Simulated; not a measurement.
# Structure of AgP₂

AgP₂ in the monoclinic space group P2₁/c; a = 6.143 Å, b = 5.020 Å, c = 7.757 Å and β = 113.6°. The picture shows the structure after relaxing cell and atoms with PBEsol.

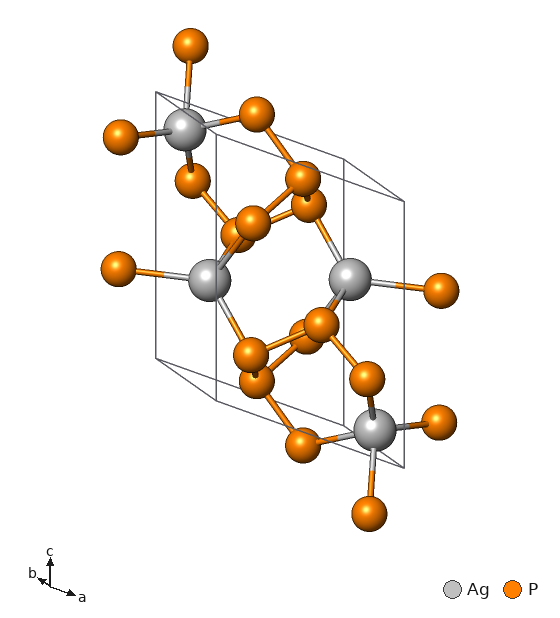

The frame is the conventional cell. Atoms beyond the cell are drawn where they complete the neighbours of those inside.

Each Ag has four P neighbours, two at 2.46–2.47 Å and two at 2.59–2.64 Å. The bonds link all atoms into one three-dimensional net.

The conventional cell holds 4 formula units in 219.2 Å³, which makes a density of 5.15 g/cm³. The structure is taken as given: this run doesn't tell whether it is the form that the compound takes at room conditions.

The run (cell relaxation, PBEsol, AgP2, 12 atoms, k-mesh 5×6×4, cutoff 420 eV) took 84 s on 2 threads of Arm Neoverse V2, shared host.
